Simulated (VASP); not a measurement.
# Band structures of CdS and CdSe

CdS and CdSe in one structure type (P6₃mc), both computed with LDA and spin–orbit coupling in VASP. They differ in one element alone, S and Se, which stand in one column of the periodic table. Each panel has its zero at its own valence-band top.

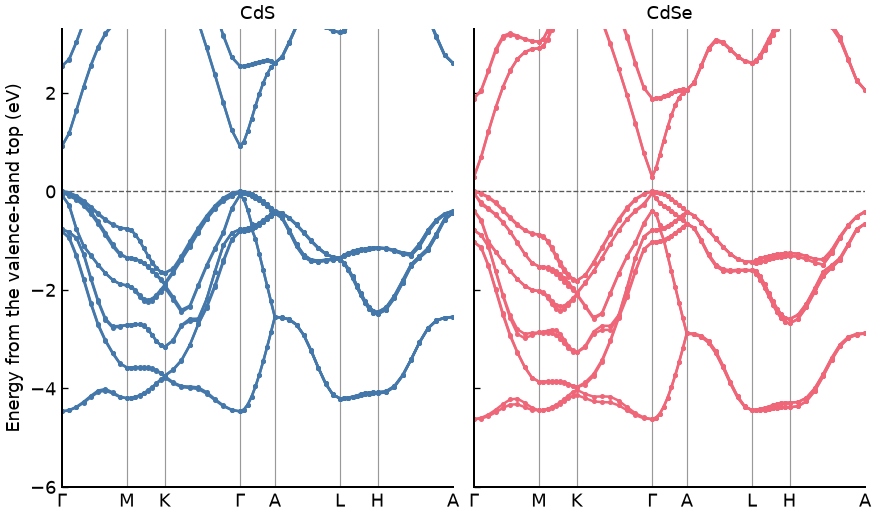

| compound | a (Å) | gap on the path (eV) | kind | valence top | conduction bottom |
| --- | --- | --- | --- | --- | --- |
| CdS | 4.15 | 0.92 | direct | Γ | Γ |
| CdSe | 4.30 | 0.30 | direct | Γ | Γ |

From CdS to CdSe the gap falls, from 0.92 to 0.30 eV. Both gaps are direct on this path. Spin–orbit coupling is included.

Measured cost of the runs behind these results (VASP, SCF and bands, LDA, spin-orbit, 4 atoms, k-mesh 6×6×4, cutoff 350 eV), on shared hosts:

| formula | hardware | wall time |
| --- | --- | --- |
| CdS | 4 MPI ranks of AMD EPYC 7R43 (Zen 3) | 2.1 min |
| CdSe | 8 MPI ranks of Intel Xeon Platinum 8259CL at 2.50GHz (Skylake/Cascade Lake) | 69 s |
